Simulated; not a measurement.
# AlN: Seebeck coefficient of electrons by LDA, PBE and PBEsol

AlN in the hexagonal space group P6₃mc; a = 3.113 Å and c = 4.981 Å. The same cell, computed in the unnamed code with LDA, PBE and PBEsol; rigid bands, constant relaxation time.

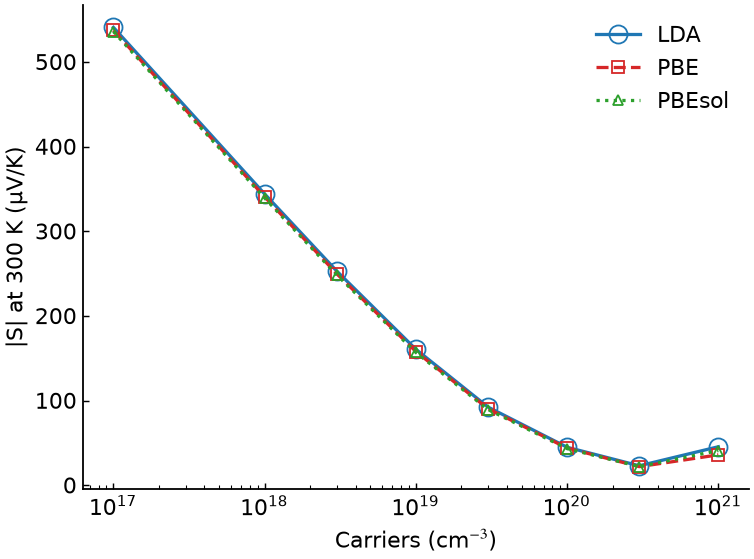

| functional | gap (eV) | |S| at 10²⁰ cm⁻³ (µV/K) |
| --- | --- | --- |
| LDA | 4.21 | 45 |
| PBE | 4.18 | 44 |
| PBEsol | 4.10 | 43 |

At 10²⁰ cm⁻³ the functionals agree on |S| of electrons to within 3 µV/K.

Measured cost of this study's runs, whether or not they are used above (AlN, 4 atoms), all on 4 threads of Arm Neoverse V1, shared host:

| program | run | level | k-mesh | cutoff | dense mesh | runs | wall time |
| --- | --- | --- | --- | --- | --- | --- | --- |
| unnamed code | SCF | LDA | 6×6×4 | 420 eV | – | 1 | 0.43 s |
| unnamed code | relaxation of atoms | LDA | 9×9×6 | 420 eV | – | 1 | 3.3 s |
| unnamed code | SCF, dense-mesh levels and bands, from a saved state | LDA | 9×9×6 | 420 eV | 24×24×12 | 1 | 5.9 s |
| unnamed code | SCF and states at listed k-points, from a saved state | LDA | 9×9×6 | 420 eV | – | 2 | 1.2 to 3.4 s each |
| unnamed code | SCF | PBE, spin-orbit | 9×9×6 | 420 eV | – | 1 | 3.5 s |
| unnamed code | SCF, dense-mesh levels and bands, from a saved state | PBE, spin-orbit | 9×9×6 | 420 eV | 18×18×10 | 1 | 20 s |
| unnamed code | SCF and states at listed k-points, from a saved state | PBE, spin-orbit | 9×9×6 | 420 eV | – | 3 | 4.7 to 17 s each |
| BoltzTraP2 | BoltzTraP2 interpolation and integration | PBE, spin-orbit | – | – | 18×18×10 | 1 | 5.1 s |
| unnamed code | SCF | PBE | 9×9×6 | 420 eV | – | 1 | 0.9 s |
| unnamed code | SCF, dense-mesh levels and bands, from a saved state | PBE | 9×9×6 | 420 eV | 24×24×12 | 1 | 6 s |
| unnamed code | SCF and states at listed k-points, from a saved state | PBE | 9×9×6 | 420 eV | – | 2 | 1.2 to 3.4 s each |
| unnamed code | SCF | PBEsol | 9×9×6 | 420 eV | – | 1 | 1 s |
| unnamed code | SCF, dense-mesh levels and bands, from a saved state | PBEsol | 9×9×6 | 420 eV | 24×24×12 | 1 | 6 s |
| unnamed code | SCF and states at listed k-points, from a saved state | PBEsol | 9×9×6 | 420 eV | – | 2 | 1.3 to 3.4 s each |
